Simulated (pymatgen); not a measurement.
# X-ray powder lines of KNi₂S₂

KNi₂S₂ in the tetragonal space group I4/mmm, a = 3.791 Å and c = 12.829 Å. The X-ray powder pattern was calculated from the crystal structure from 0° to 75° for Cu Kα radiation (1.5418 Å) (kinematic theory, neutral, spherical atoms, the atoms at rest). Lines under 2 % of the strongest are left out. Each line is drawn as a peak 0.30° wide.

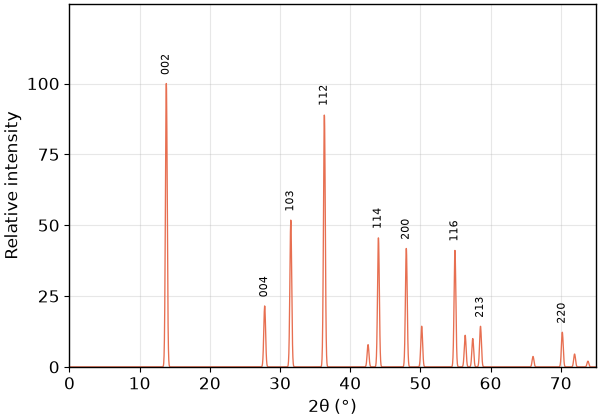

The strongest line is (002) at 2θ = 13.80°, which by Bragg's law belongs to a spacing of 6.415 Å. The next strongest, (112) at 36.32°, reaches 89 % of it. The lines (002), (004) and (008) are orders of reflection by the same planes, stacked along the long c axis. For every line h + k + l is even: the cell is body-centred, and the other reflections cancel.

Measured cost: 1.4 s on 1 thread of Arm Neoverse V1, shared host (pymatgen, X-ray powder pattern, KNi2S2).
